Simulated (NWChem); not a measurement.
Polarizability calculation of CH$_{5}$P (part 1 of 2)

CH$_{5}$P, computed with B3LYP/MINI, RKS, SMD solvent diethyl ether (NWChem 7.3.0).

The geometry comes from this level: GFN2-xTB.

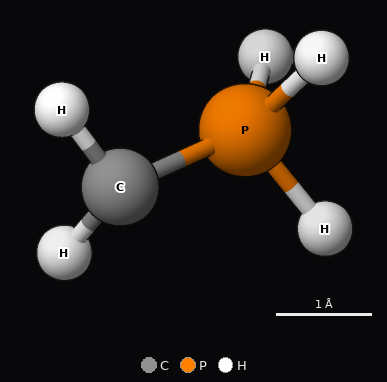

The input geometry (ball-and-stick view, seen at a tilt). Bond lengths as drawn: C–H 1.09 Å, C–P 1.69 Å and H–P 1.38 to 1.43 Å.

### Input file
```
START calc
TITLE "CH5P"
memory total 2200 mb
GEOMETRY units angstroms noautosym nocenter noautoz
  C       -0.281680      -1.050340       0.348250
  P        0.149100       0.529870      -0.077390
  H        0.421910      -1.770040      -0.065370
  H       -1.301990      -1.269010       0.039840
  H        0.297370       1.296230      -1.271240
  H       -0.671430       1.427630       0.575220
  H        1.386720       0.835670       0.450710
END
BASIS spherical bse
  * library MINI
END
COSMO
  do_cosmo_smd true
  solvent ether
END
DFT
  xc b3lyp
  grid medium
  mulliken
END
PROPERTY
  response 1 0.0428
END
TASK dft property
```

Launched with:
```bash
nwchem calc.nw > calc.out
```

### What the program printed
```
Northwest Computational Chemistry Package (NWChem) 7.3.0
             --------------------------------------------------------

           Job information
           ---------------

    nwchem branch   = 7.3.0
    use scalapack   = T
    input           = calc.nw
    prefix          = calc.
    data base       = ./calc.db
    status          = startup
    nproc           =        1

           Memory information
           ------------------

    heap     =     72089600 doubles =      550.0 Mbytes
    stack    =     72089597 doubles =      550.0 Mbytes
    global   =    144179200 doubles =     1100.0 Mbytes (distinct from heap & stack)
    total    =    288358397 doubles =     2200.0 Mbytes
    verify   = yes
    hardfail = no

           Directory information
           ---------------------

  0 permanent = .
  0 scratch   = .

                                NWChem Input Module
                                -------------------

                                       CH5P
                                       ----

 Scaling coordinates for geometry "geometry" by  1.889725989
 (inverse scale =  0.529177249)

                             Geometry "geometry" -> ""
                             -------------------------

 Output coordinates in angstroms (scale by  1.889725989 to convert to a.u.)

  No.       Tag          Charge          X              Y              Z
 ---- ---------------- ---------- -------------- -------------- --------------
    1 C                    6.0000    -0.28168000    -1.05034000     0.34825000
    2 P                   15.0000     0.14910000     0.52987000    -0.07739000
    3 H                    1.0000     0.42191000    -1.77004000    -0.06537000
    4 H                    1.0000    -1.30199000    -1.26901000     0.03984000
    5 H                    1.0000     0.29737000     1.29623000    -1.27124000
    6 H                    1.0000    -0.67143000     1.42763000     0.57522000
    7 H                    1.0000     1.38672000     0.83567000     0.45071000

      Atomic Mass
      -----------

      C                 12.000000
      P                 30.973760
      H                  1.007825

 Effective nuclear repulsion energy (a.u.)      63.5672278156

            Nuclear Dipole moment (a.u.)
            ----------------------------
        X                 Y               Z
 ---------------- ---------------- ----------------
     1.2831239462     4.0940724570     1.2430806525

            XYZ format geometry
            -------------------
     7
 geometry
 C                    -0.28168000    -1.05034000     0.34825000
 P                     0.14910000     0.52987000    -0.07739000
 H                     0.42191000    -1.77004000    -0.06537000
 H                    -1.30199000    -1.26901000     0.03984000
 H                     0.29737000     1.29623000    -1.27124000
 H                    -0.67143000     1.42763000     0.57522000
 H                     1.38672000     0.83567000     0.45071000

 ==============================================================================
                                internuclear distances
 ------------------------------------------------------------------------------
       center one      |      center two      | atomic units |  angstroms
 ------------------------------------------------------------------------------
    2 P                |   1 C                |     3.19794  |     1.69228
    3 H                |   1 C                |     2.05632  |     1.08816
    4 H                |   1 C                |     2.05621  |     1.08810
    5 H                |   2 P                |     2.69547  |     1.42638
    6 H                |   2 P                |     2.60833  |     1.38027
    7 H                |   2 P                |     2.60762  |     1.37989
 ------------------------------------------------------------------------------
                         number of included internuclear distances:          6
 ==============================================================================

 ==============================================================================
                                 internuclear angles
 ------------------------------------------------------------------------------
        center 1       |       center 2       |       center 3       |  degrees
 ------------------------------------------------------------------------------
    2 P                |   1 C                |   3 H                |   110.94
    2 P                |   1 C                |   4 H                |   110.80
    3 H                |   1 C                |   4 H                |   111.45
    1 C                |   2 P                |   5 H                |   137.62
    1 C                |   2 P                |   6 H                |   109.70
    1 C                |   2 P                |   7 H                |   109.82
    5 H                |   2 P                |   6 H                |    96.20
    5 H                |   2 P                |   7 H                |    96.20
    6 H                |   2 P                |   7 H                |   102.01
 ------------------------------------------------------------------------------
                            number of included internuclear angles:          9
 ==============================================================================

 Summary of "ao basis" -> "" (spherical)
 ------------------------------------------------------------------------------
       Tag                 Description            Shells   Functions and Types
 ---------------- ------------------------------  ------  ---------------------
 *                            MINI                    on all atoms

                              NWChem Property Module
                              ----------------------

                                       CH5P

                                 NWChem DFT Module
                                 -----------------

                                       CH5P

                      Basis "ao basis" -> "ao basis" (spherical)
                      -----
  [basis functions not shown]

 Summary of "ao basis" -> "ao basis" (spherical)
 ------------------------------------------------------------------------------
       Tag                 Description            Shells   Functions and Types
 ---------------- ------------------------------  ------  ---------------------
 C                            MINI                   3        5   2s1p
 P                            MINI                   5        9   3s2p
 H                            MINI                   1        1   1s

 Summary of "ao basis" -> "ao basis" (spherical)
 ------------------------------------------------------------------------------
       Tag                 Description            Shells   Functions and Types
 ---------------- ------------------------------  ------  ---------------------
 C                            MINI                   3        5   2s1p
 P                            MINI                   5        9   3s2p
 H                            MINI                   1        1   1s

 in cosmo_initialize ...
 calling solv_data for solv:ether

 solvent parameters
 solvname_short: ether
 solvname_long:  diethyl ether
 dielec:        4.2400
 dielecinf:     1.8295
 nonaqueous SMD model solvent descriptors
 dielec:        4.2400
 sola:          0.0000
 solb:          0.4100
 solc:          0.0000
 solg:         23.9600
 solh:          0.0000
 soln:          1.3526

          ---------------
          -cosmo- solvent
          ---------------
 Cosmo: York-Karplus, doi: 10.1021/jp992097l
 dielectric constant -eps-     =   4.24
 screen = (eps-1)/(eps    )    =   0.76415
 surface charge correction     = lagrangian

   van der Waals surface
 --------------------------

 ---------- ATOMIC COORDINATES (A.U.) ------------ VDWR(ANG.) --
     1   -0.53229802   -1.98485479    0.65809708     1.850
     2    0.28175814    1.00130911   -0.14624589     2.120
     3    0.79729429   -3.34489059   -0.12353139     1.200
     4   -2.46040434   -2.39808118    0.07528668     1.200
     5    0.56194782    2.44951952   -2.40229527     1.200
     6   -1.26881872    2.69782951    1.08700818     1.200
     7    2.62052082    1.57918732    0.85171840     1.200
 number of segments per atom =        128
 number of   points per atom =        128
 atom (   nspa,  nppa )
 ----------------------
    1 (     63,     0 )       0
    2 (     77,     0 )       0
    3 (     53,     0 )       0
    4 (     54,     0 )       0
    5 (     55,     0 )       0
    6 (     52,     0 )       0
    7 (     50,     0 )       0
 number of -cosmo- surface points =      404
 molecular surface =     79.880 angstrom**2
 molecular volume  =     58.844 angstrom**3
 -lineq- algorithm             =   0
 -bem- low  level              =   3
 -bem- from -octahedral-
 gaussian surface charge width =   4.50000
 degree of switching           =   1.00000
 switching function tolerance  =   0.00010
 atomic radii =
 --------------
    1  6.000  1.850
    2 15.000  2.120
    3  1.000  1.200
    4  1.000  1.200
    5  1.000  1.200
    6  1.000  1.200
    7  1.000  1.200
 ...... end of -cosmo- initialization ......

 nat:                     7
 ixmem:                  2814
 calling mnsol_interface()
 G(SMD-CDS) energy (kcal/mol)  =     1.801
 SMD-CDS SASA (angstrom**2)    =   104.490

  Caching 1-el integrals

            General Information
            -------------------
          SCF calculation type: DFT
          Wavefunction type:  closed shell.
          No. of atoms     :     7
          No. of electrons :    26
           Alpha electrons :    13
            Beta electrons :    13
          Charge           :     0
          Spin multiplicity:     1
          Use of symmetry is: off; symmetry adaption is: off
          Maximum number of iterations:  50
          AO basis - number of functions:    19
                     number of shells:    13
          Convergence on energy requested:  1.00D-06
          Convergence on density requested:  1.00D-05
          Convergence on gradient requested:  5.00D-04

              XC Information
              --------------
                         B3LYP Method XC Potential
                     Hartree-Fock (Exact) Exchange  0.200
                        Slater Exchange Functional  0.800 local
                    Becke 1988 Exchange Functional  0.720 non-local
              Lee-Yang-Parr Correlation Functional  0.810
                  VWN I RPA Correlation Functional  0.190 local

             Grid Information
             ----------------
          Grid used for XC integration:  medium
          Radial quadrature: Mura-Knowles
          Angular quadrature: Lebedev.
          Tag              B.-S. Rad. Rad. Pts. Rad. Cut. Ang. Pts.
          ---              ---------- --------- --------- ---------
          C                   0.70       49           8.0       434
          P                   1.00       88           8.0       590
          H                   0.35       45           9.0       434
          Grid pruning is: on
          Number of quadrature shells:   362
          Spatial weights used:  Erf1

          Convergence Information
          -----------------------
          Convergence aids based upon iterative change in
          total energy or number of iterations.
          Levelshifting, if invoked, occurs when the
          HOMO/LUMO gap drops below (HL_TOL):  1.00D-02
          DIIS, if invoked, will attempt to extrapolate
          using up to (NFOCK): 10 stored Fock matrices.

                    Damping( 0%)  Levelshifting(0.5)       DIIS
                  --------------- ------------------- ---------------
          dE  on:    start            ASAP                start
          dE off:    2 iters         50 iters            50 iters

      Screening Tolerance Information
      -------------------------------
          Density screening/tol_rho:  1.00D-10
          AO Gaussian exp screening on grid/accAOfunc:  14
          CD Gaussian exp screening on grid/accCDfunc:  20
          XC Gaussian exp screening on grid/accXCfunc:  20
          Schwarz screening/accCoul:  1.00D-08

      Superposition of Atomic Density Guess
      -------------------------------------

 Sum of atomic energies:        -378.85086438

      Non-variational initial energy
      ------------------------------

 Total energy =    -379.961064
 1-e energy   =    -648.149758
 2-e energy   =     204.621466
 HOMO         =      -0.207596
 LUMO         =       0.170589

   Time after variat. SCF:      0.0

     ---------------------------------------------
      Total Density - Mulliken Population Analysis
     ---------------------------------------------

    Atom       Charge   Shell Charges
 -----------   ------   -------------------------------------------------------
    1 C    6     7.26   1.99  1.56  3.71
    2 P   15    14.24   2.00  2.00  1.33  5.95  2.96
    3 H    1     0.80   0.80
    4 H    1     0.80   0.80
    5 H    1     0.99   0.99
    6 H    1     0.96   0.96
    7 H    1     0.96   0.96
   Time prior to 1st pass:      0.0

 Grid_pts file          = ./calc.gridpts.0
 Record size in doubles =  12289        No. of grid_pts per rec  =   3070
 Max. records in memory =     78        Max. recs in file   = *********

           Memory utilization after 1st SCF pass:
           Heap Space remaining (MW):       37.57            37573536
          Stack Space remaining (MW):       72.09            72089300

   convergence    iter        energy       DeltaE   RMS-Dens  Diis-err    time
 ---------------- ----- ----------------- --------- --------- ---------  ------
     COSMO gas phase
 d= 0,ls=0.0,diis     1   -380.0742668664 -4.44D+02  1.38D-01  2.37D-01     0.2
 d= 0,ls=0.0,diis     2   -379.9763452031  9.79D-02  9.76D-02  7.03D-01     0.3
 d= 0,ls=0.0,diis     3   -380.1231889448 -1.47D-01  9.31D-03  6.50D-03     0.4
 d= 0,ls=0.0,diis     4   -380.1245564294 -1.37D-03  1.82D-03  3.34D-04     0.5
 d= 0,ls=0.0,diis     5   -380.1246359368 -7.95D-05  2.28D-04  1.78D-06     0.5
 d= 0,ls=0.0,diis     6   -380.1246364386 -5.02D-07  4.66D-05  1.11D-07     0.6
 d= 0,ls=0.0,diis     7   -380.1246364740 -3.54D-08  3.60D-06  1.06D-09     0.7

           Memory utilization after 1st SCF pass:
           Heap Space remaining (MW):       37.57            37571896
          Stack Space remaining (MW):       72.09            72089300

   convergence    iter        energy       DeltaE   RMS-Dens  Diis-err    time
 ---------------- ----- ----------------- --------- --------- ---------  ------
     COSMO solvation phase
 d= 0,ls=0.0,diis     1   -380.1300966690 -5.46D-03  1.68D-02  3.07D-03     0.8
 d= 0,ls=0.0,diis     2   -380.1301916348 -9.50D-05  6.81D-03  5.12D-03     1.0
 d= 0,ls=0.0,diis     3   -380.1312757617 -1.08D-03  5.43D-04  1.27D-05     1.1
 d= 0,ls=0.0,diis     4   -380.1312797983 -4.04D-06  8.09D-05  4.67D-07     1.2
 d= 0,ls=0.0,diis     5   -380.1312799025 -1.04D-07  1.71D-05  2.02D-08     1.4
 d= 0,ls=0.0,diis     6   -380.1312799074 -4.97D-09  2.36D-06  4.32D-10     1.5

         Total DFT energy =     -380.131279907442
      One electron energy =     -645.641946527212
           Coulomb energy =      232.092445022173
    Exchange-Corr. energy =      -30.114892776039
 Nuclear repulsion energy =       63.567227815634

             COSMO energy =       -0.034113441997

 Numeric. integr. density =       25.999996956327

     Total iterative time =      1.4s

                                COSMO-SMD solvation results
                                ---------------------------
```

Timing: the NWChem run behind this (7 atoms in its input) needed 5.1 s of wall time on one thread of Intel Xeon 6975P-C (Granite Rapids). The host was shared, so the time is rough.
